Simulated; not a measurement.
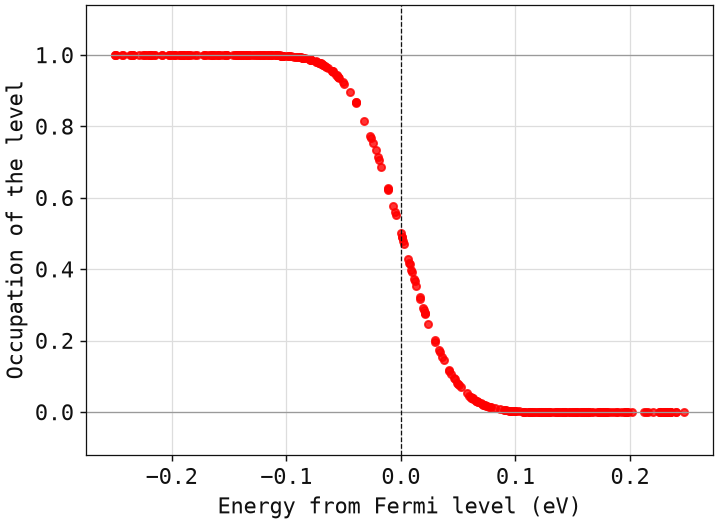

Occupations of the one-electron levels of the k mesh against their energy, from a run on PrSi$_{2}$Mo$_{2}$C, space group P4/mmm (No. 123), 6 atoms in the cell, with the program.

Name the smearing function and its width.

Gaussian smearing with a width of 0.05 eV. The occupations stay between 0 and 1 and die off fast, as an error function; the slope at the Fermi level is 1/(√π × width).

Timing: the run behind this (6 atoms in its input) needed 54 s on 4 threads of AMD EPYC 9R45 (Zen 5), with a peak memory of 2.3 GiB. The host was shared, so the time is rough. The program was a development build.
